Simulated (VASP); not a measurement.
# The band structure of TlBiSe₂

TlBiSe₂, trigonal, space group R3̄m (No. 166), a = 4.282 Å and c = 22.755 Å. The bands below were taken from a PBE calculation by VASP (a plane-wave cutoff of 350 eV and 6 × 6 × 6 k-points). Dots are the computed points. Zero is the top of the valence band.

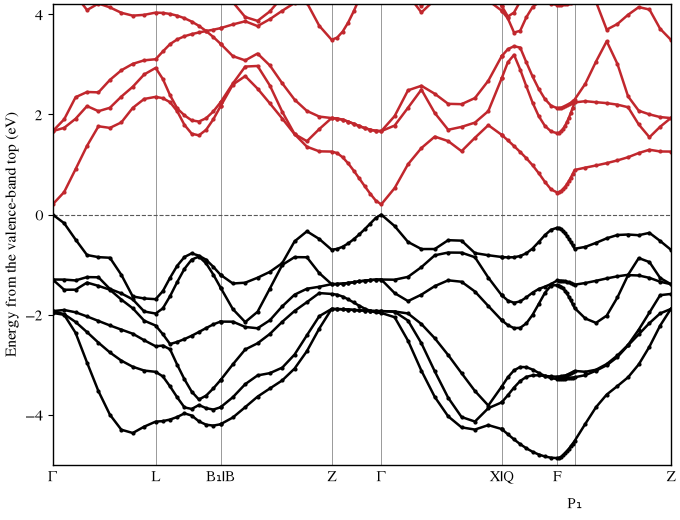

## Exercises

1. Where on the path does the valence band peak?
2. Where does the lowest empty state lie?
3. Is the gap on this path direct, and how large is it?

## Answers

1. At Γ.
2. At Γ.
3. Direct, 0.20 eV.

No spin–orbit coupling is included, which for Bi and Tl changes the bands noticeably.

The run (VASP, SCF and bands, PBE, TlBiSe2, 4 atoms, k-mesh 6×6×6, cutoff 350 eV) took 3.8 min on 4 MPI ranks of Intel Xeon Platinum 8488C (Sapphire Rapids), shared host.
